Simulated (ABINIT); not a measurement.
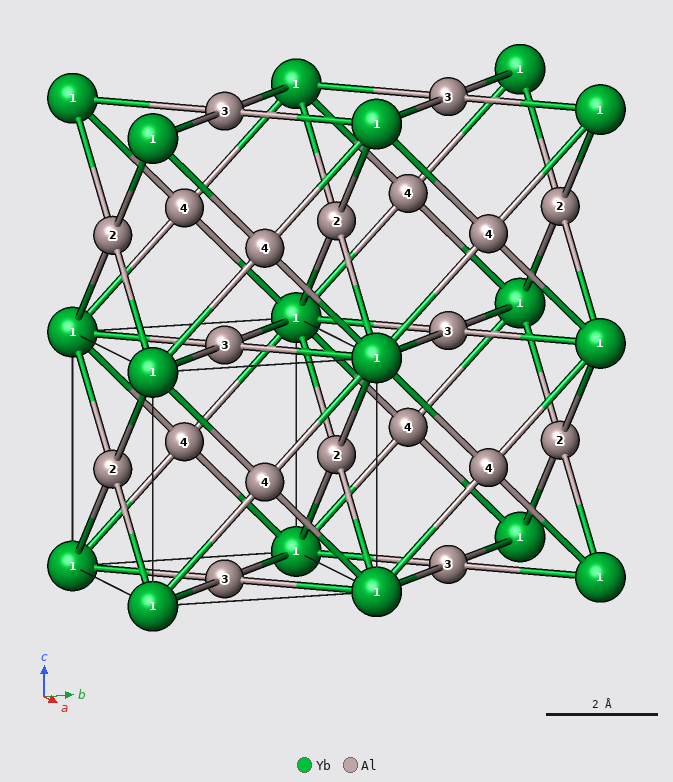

Figure 1. The structure (ball-and-stick view of the cell of the calculation, repeated 1 × 2 × 2, seen slightly off an axis; atoms are numbered from 1 in the order of the input). An atom can appear more than once, as a periodic image.

## Phonon calculation, with input and output: YbAl3 (part 1 of 4)

System: YbAl3 (Pm-3m, 4 atoms in the cell).
Method: Kohn-Sham DFT of a periodic cell, LDA, JTH PAW LDA v2.0, spin-polarised (ABINIT 10.8.3).

The structure derives from a Materials Project entry.

## The input
```
# Datasets
ndtset 2

# Pseudopotentials
pp_dirpath "./"
pseudos "Yb.LDA_PW-JTH.xml, Al.LDA_PW-JTH.xml"

# Structure
acell 3*1.0 Angstrom
rprim
     4.2921000000     0.0000000000     0.0000000000
     0.0000000000     4.2921000000     0.0000000000
     0.0000000000     0.0000000000     4.2921000000
ntypat 2
znucl 70 13
natom 4
typat 1 2 2 2
xred
            0.0            0.0            0.0
            1/2            0.0            1/2
            1/2            1/2            0.0
            0.0            1/2            1/2

# Plane-wave basis
ecut 15.0
pawecutdg 30.0

# k points
ngkpt 8 8 8
nshiftk 1
shiftk 0.0 0.0 0.0

# Exchange and correlation
ixc 7

# Bands and occupations
nband 28
occopt 7
tsmear 0.1 eV

# Spin
nsppol 2
spinat
     0.0000000000     0.0000000000     1.0000000000
     0.0000000000     0.0000000000     0.0000000000
     0.0000000000     0.0000000000     0.0000000000
     0.0000000000     0.0000000000     0.0000000000

# SCF cycle
nstep 80

# Output
prteig 0
prtebands 0
prtwf 0
prtden 0
prtpot 0

# Dataset 1: ground state
kptopt1 1
tolvrs1 1.0e-11
prtwf1 1
tolwfr1 1.0e-14
nbdbuf1 4
nline1 6

# Dataset 2: response at q = 0 to atomic displacements
rfphon2 1
rfatpol2 1 4
rfdir2 1 1 1
getwfk2 1
kptopt2 2
nqpt2 1
qpt2 0.0 0.0 0.0
tolvrs2 1.0e-9
```

## File mrgddb.in
```
merged_DDB
YbAl3
2
runo_DS1_DDB
runo_DS2_DDB
```

## File anaddb.abi
```
ddb_filepath "merged_DDB"
output_file "anaddb.abo"
outdata_prefix "ana"
asr 1
chneut 0
dipdip 0
dieflag 0
enunit 0
eivec 0
nph1l 1
qph1l 0.0 0.0 0.0 1.0
```

Run as:
```bash
mpirun --bind-to none -np 4 abinit run.abi > log 2>&1
mrgddb < mrgddb.in > mrgddb.log 2>&1
anaddb anaddb.abi > anaddb.log 2>&1
```

## The program's output
```
.Version 10.8.3 of ABINIT
 DATASET    1 : space group Pm -3 m (#221); Bravais cP (primitive cubic)
================================================================================
 Values of the parameters that define the memory need for DATASET  1.
     intxc =       0    ionmov =       0      iscf =      17    lmnmax =      32
     lnmax =       8     mgfft =      30  mpssoang =       4    mqgrid =    3001
     natom =       4  nloc_mem =       2    nspden =       2   nspinor =       1
    nsppol =       2      nsym =      48    n1xccc =       1    ntypat =       2
    occopt =       7   xclevel =       1
       mpw =        1498          nfft =       27000          nkpt =          35
Pmy_natom=         1
 PAW method is used; the additional fine FFT grid is defined by:
   mgfftf=        40    nfftf =     64000
================================================================================
================================================================================

 DATASET    2 : space group Pm -3 m (#221); Bravais cP (primitive cubic)
================================================================================
 Values of the parameters that define the memory need for DATASET  2 (RF).
     intxc =       0      iscf =       7    lmnmax =      32     lnmax =       8
     mgfft =      30  mpssoang =       4    mqgrid =    3001     natom =       4
  nloc_mem =       2    nspden =       2   nspinor =       1    nsppol =       2
      nsym =      48    n1xccc =       1    ntypat =       2    occopt =       7
   xclevel =       1
      nfft =       27000          nkpt =         260
Pmy_natom=         1
================================================================================
================================================================================

--------------------------------------------------------------------------------
------------- Echo of variables that govern the present computation ------------
--------------------------------------------------------------------------------
 -outvars: echo values of preprocessed input variables --------
            acell      1.8897261259E+00  1.8897261259E+00  1.8897261259E+00 Bohr
              amu      1.73040000E+02  2.69815390E+01
             ecut      1.50000000E+01 Hartree
           getwfk1          0
           getwfk2          1
             iscf1         17
             iscf2          7
                       outvar_i_n : Printing only first  50 k-points.
              ixc           7
           jdtset        1    2
                       outvar_i_n : Printing only first  50 k-points.
           kptopt1          1
           kptopt2          2
         kptrlatt        8    0    0      0    8    0      0    0    8
          kptrlen      6.48871480E+01
            natom           4
            nband1         28
            nband2         28
           nbdbuf1          4
           nbdbuf2          2
           ndtset           2
            ngfft          30      30      30
          ngfftdg          40      40      40
             nkpt1         35
             nkpt2        260
            nline1          6
            nline2          4
             nqpt1          0
             nqpt2          1
           nspden           2
           nsppol           2
            nstep          80
             nsym          48
           ntypat           2
                       prtocc : prtvol=0, do not print more k-points.
                       1.000000  1.000000  1.000000  1.000000  1.000000  1.000000
                       1.000000  1.000000  1.000000  1.000000  1.000000  1.000000
                       1.000000  1.000000  1.000000  1.000000  1.000000  0.000000
                       0.000000  0.000000  0.000000  0.000000  0.000000  0.000000
                       0.000000  0.000000  0.000000  0.000000
                       1.000000  1.000000  1.000000  1.000000  1.000000  1.000000
                       1.000000  1.000000  1.000000  1.000000  1.000000  1.000000
                       1.000000  1.000000  1.000000  1.000000  1.000000  0.000000
                       0.000000  0.000000  0.000000  0.000000  0.000000  0.000000
                       0.000000  0.000000  0.000000  0.000000
                       1.000000  1.000000  1.000000  1.000000  1.000000  1.000000
                       1.000000  1.000000  1.000000  1.000000  1.000000  1.000000
                       1.000000  1.000000  1.000000  1.000000  1.000000  0.000000
                       0.000000  0.000000  0.000000  0.000000  0.000000  0.000000
                       0.000000  0.000000  0.000000  0.000000
                       1.000000  1.000000  1.000000  1.000000  1.000000  1.000000
                       1.000000  1.000000  1.000000  1.000000  1.000000  1.000000
                       1.000000  1.000000  1.000000  1.000000  1.000000  0.000000
                       0.000000  0.000000  0.000000  0.000000  0.000000  0.000000
                       0.000000  0.000000  0.000000  0.000000
                       1.000000  1.000000  1.000000  1.000000  1.000000  1.000000
                       1.000000  1.000000  1.000000  1.000000  1.000000  1.000000
                       1.000000  1.000000  1.000000  1.000000  1.000000  0.000000
                       0.000000  0.000000  0.000000  0.000000  0.000000  0.000000
                       0.000000  0.000000  0.000000  0.000000
                       1.000000  1.000000  1.000000  1.000000  1.000000  1.000000
                       1.000000  1.000000  1.000000  1.000000  1.000000  1.000000
                       1.000000  1.000000  1.000000  1.000000  1.000000  0.000000
                       0.000000  0.000000  0.000000  0.000000  0.000000  0.000000
                       0.000000  0.000000  0.000000  0.000000
                       1.000000  1.000000  1.000000  1.000000  1.000000  1.000000
                       1.000000  1.000000  1.000000  1.000000  1.000000  1.000000
                       1.000000  1.000000  1.000000  1.000000  1.000000  0.000000
                       0.000000  0.000000  0.000000  0.000000  0.000000  0.000000
                       0.000000  0.000000  0.000000  0.000000
                       1.000000  1.000000  1.000000  1.000000  1.000000  1.000000
                       1.000000  1.000000  1.000000  1.000000  1.000000  1.000000
                       1.000000  1.000000  1.000000  1.000000  1.000000  0.000000
                       0.000000  0.000000  0.000000  0.000000  0.000000  0.000000
                       0.000000  0.000000  0.000000  0.000000
                       1.000000  1.000000  1.000000  1.000000  1.000000  1.000000
                       1.000000  1.000000  1.000000  1.000000  1.000000  1.000000
                       1.000000  1.000000  1.000000  1.000000  1.000000  0.000000
                       0.000000  0.000000  0.000000  0.000000  0.000000  0.000000
                       0.000000  0.000000  0.000000  0.000000
                       1.000000  1.000000  1.000000  1.000000  1.000000  1.000000
                       1.000000  1.000000  1.000000  1.000000  1.000000  1.000000
                       1.000000  1.000000  1.000000  1.000000  1.000000  0.000000
                       0.000000  0.000000  0.000000  0.000000  0.000000  0.000000
                       0.000000  0.000000  0.000000  0.000000
                       1.000000  1.000000  1.000000  1.000000  1.000000  1.000000
                       1.000000  1.000000  1.000000  1.000000  1.000000  1.000000
                       1.000000  1.000000  1.000000  1.000000  1.000000  0.000000
                       0.000000  0.000000  0.000000  0.000000  0.000000  0.000000
                       0.000000  0.000000  0.000000  0.000000
                       1.000000  1.000000  1.000000  1.000000  1.000000  1.000000
                       1.000000  1.000000  1.000000  1.000000  1.000000  1.000000
                       1.000000  1.000000  1.000000  1.000000  1.000000  0.000000
                       0.000000  0.000000  0.000000  0.000000  0.000000  0.000000
                       0.000000  0.000000  0.000000  0.000000
                       1.000000  1.000000  1.000000  1.000000  1.000000  1.000000
                       1.000000  1.000000  1.000000  1.000000  1.000000  1.000000
                       1.000000  1.000000  1.000000  1.000000  1.000000  0.000000
                       0.000000  0.000000  0.000000  0.000000  0.000000  0.000000
                       0.000000  0.000000  0.000000  0.000000
                       1.000000  1.000000  1.000000  1.000000  1.000000  1.000000
                       1.000000  1.000000  1.000000  1.000000  1.000000  1.000000
                       1.000000  1.000000  1.000000  1.000000  1.000000  0.000000
                       0.000000  0.000000  0.000000  0.000000  0.000000  0.000000
                       0.000000  0.000000  0.000000  0.000000
                       1.000000  1.000000  1.000000  1.000000  1.000000  1.000000
                       1.000000  1.000000  1.000000  1.000000  1.000000  1.000000
                       1.000000  1.000000  1.000000  1.000000  1.000000  0.000000
                       0.000000  0.000000  0.000000  0.000000  0.000000  0.000000
                       0.000000  0.000000  0.000000  0.000000
                       1.000000  1.000000  1.000000  1.000000  1.000000  1.000000
                       1.000000  1.000000  1.000000  1.000000  1.000000  1.000000
                       1.000000  1.000000  1.000000  1.000000  1.000000  0.000000
                       0.000000  0.000000  0.000000  0.000000  0.000000  0.000000
                       0.000000  0.000000  0.000000  0.000000
                       1.000000  1.000000  1.000000  1.000000  1.000000  1.000000
                       1.000000  1.000000  1.000000  1.000000  1.000000  1.000000
                       1.000000  1.000000  1.000000  1.000000  1.000000  0.000000
                       0.000000  0.000000  0.000000  0.000000  0.000000  0.000000
                       0.000000  0.000000  0.000000  0.000000
                       1.000000  1.000000  1.000000  1.000000  1.000000  1.000000
                       1.000000  1.000000  1.000000  1.000000  1.000000  1.000000
                       1.000000  1.000000  1.000000  1.000000  1.000000  0.000000
                       0.000000  0.000000  0.000000  0.000000  0.000000  0.000000
                       0.000000  0.000000  0.000000  0.000000
                       1.000000  1.000000  1.000000  1.000000  1.000000  1.000000
                       1.000000  1.000000  1.000000  1.000000  1.000000  1.000000
                       1.000000  1.000000  1.000000  1.000000  1.000000  0.000000
                       0.000000  0.000000  0.000000  0.000000  0.000000  0.000000
                       0.000000  0.000000  0.000000  0.000000
                       1.000000  1.000000  1.000000  1.000000  1.000000  1.000000
                       1.000000  1.000000  1.000000  1.000000  1.000000  1.000000
                       1.000000  1.000000  1.000000  1.000000  1.000000  0.000000
                       0.000000  0.000000  0.000000  0.000000  0.000000  0.000000
                       0.000000  0.000000  0.000000  0.000000
                       1.000000  1.000000  1.000000  1.000000  1.000000  1.000000
                       1.000000  1.000000  1.000000  1.000000  1.000000  1.000000
                       1.000000  1.000000  1.000000  1.000000  1.000000  0.000000
                       0.000000  0.000000  0.000000  0.000000  0.000000  0.000000
                       0.000000  0.000000  0.000000  0.000000
                       1.000000  1.000000  1.000000  1.000000  1.000000  1.000000
                       1.000000  1.000000  1.000000  1.000000  1.000000  1.000000
                       1.000000  1.000000  1.000000  1.000000  1.000000  0.000000
                       0.000000  0.000000  0.000000  0.000000  0.000000  0.000000
                       0.000000  0.000000  0.000000  0.000000
                       1.000000  1.000000  1.000000  1.000000  1.000000  1.000000
                       1.000000  1.000000  1.000000  1.000000  1.000000  1.000000
                       1.000000  1.000000  1.000000  1.000000  1.000000  0.000000
                       0.000000  0.000000  0.000000  0.000000  0.000000  0.000000
                       0.000000  0.000000  0.000000  0.000000
                       1.000000  1.000000  1.000000  1.000000  1.000000  1.000000
                       1.000000  1.000000  1.000000  1.000000  1.000000  1.000000
                       1.000000  1.000000  1.000000  1.000000  1.000000  0.000000
                       0.000000  0.000000  0.000000  0.000000  0.000000  0.000000
                       0.000000  0.000000  0.000000  0.000000
                       1.000000  1.000000  1.000000  1.000000  1.000000  1.000000
                       1.000000  1.000000  1.000000  1.000000  1.000000  1.000000
                       1.000000  1.000000  1.000000  1.000000  1.000000  0.000000
                       0.000000  0.000000  0.000000  0.000000  0.000000  0.000000
                       0.000000  0.000000  0.000000  0.000000
                       1.000000  1.000000  1.000000  1.000000  1.000000  1.000000
                       1.000000  1.000000  1.000000  1.000000  1.000000  1.000000
                       1.000000  1.000000  1.000000  1.000000  1.000000  0.000000
                       0.000000  0.000000  0.000000  0.000000  0.000000  0.000000
                       0.000000  0.000000  0.000000  0.000000
                       1.000000  1.000000  1.000000  1.000000  1.000000  1.000000
                       1.000000  1.000000  1.000000  1.000000  1.000000  1.000000
                       1.000000  1.000000  1.000000  1.000000  1.000000  0.000000
                       0.000000  0.000000  0.000000  0.000000  0.000000  0.000000
                       0.000000  0.000000  0.000000  0.000000
                       1.000000  1.000000  1.000000  1.000000  1.000000  1.000000
                       1.000000  1.000000  1.000000  1.000000  1.000000  1.000000
                       1.000000  1.000000  1.000000  1.000000  1.000000  0.000000
                       0.000000  0.000000  0.000000  0.000000  0.000000  0.000000
                       0.000000  0.000000  0.000000  0.000000
                       1.000000  1.000000  1.000000  1.000000  1.000000  1.000000
                       1.000000  1.000000  1.000000  1.000000  1.000000  1.000000
                       1.000000  1.000000  1.000000  1.000000  1.000000  0.000000
                       0.000000  0.000000  0.000000  0.000000  0.000000  0.000000
                       0.000000  0.000000  0.000000  0.000000
```

A run of the LDA phonon calculation behind this took 6.9 min of wall time on 4 MPI ranks of Arm Neoverse V2. The host was shared with other jobs, which can slow a run.
